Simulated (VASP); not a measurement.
# The band structure of TiAl₂, by element

TiAl₂, orthorhombic, space group Cmmm (No. 65); a = 3.900 Å, b = 12.050 Å and c = 3.970 Å. Calculated in VASP with the PBEsol functional (7 × 7 × 7 k-points). The size of the dots shows how much of each state lies on each element, as shares of the weight projected on atoms.

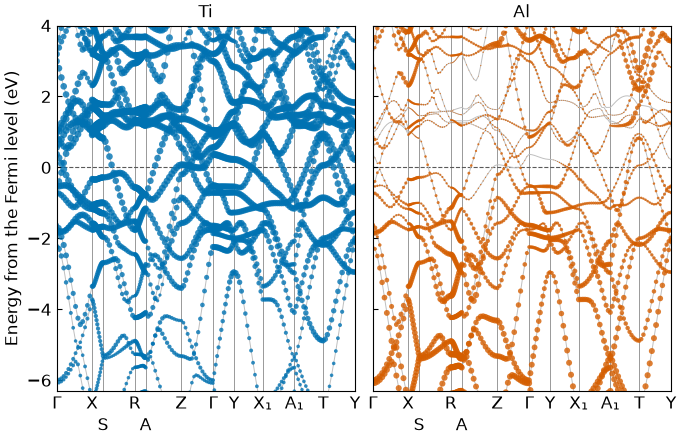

Within 0.3 eV of the Fermi level the states on these lines have 90 % of their weight on Ti and 10 % on Al.

Cost of the run (VASP, SCF and bands, PBEsol, TiAl2, 6 atoms, k-mesh 7×7×7, cutoff 400 eV): 52 s of wall time on 4 MPI ranks of Intel Xeon Platinum 8559C (Emerald Rapids), shared host.
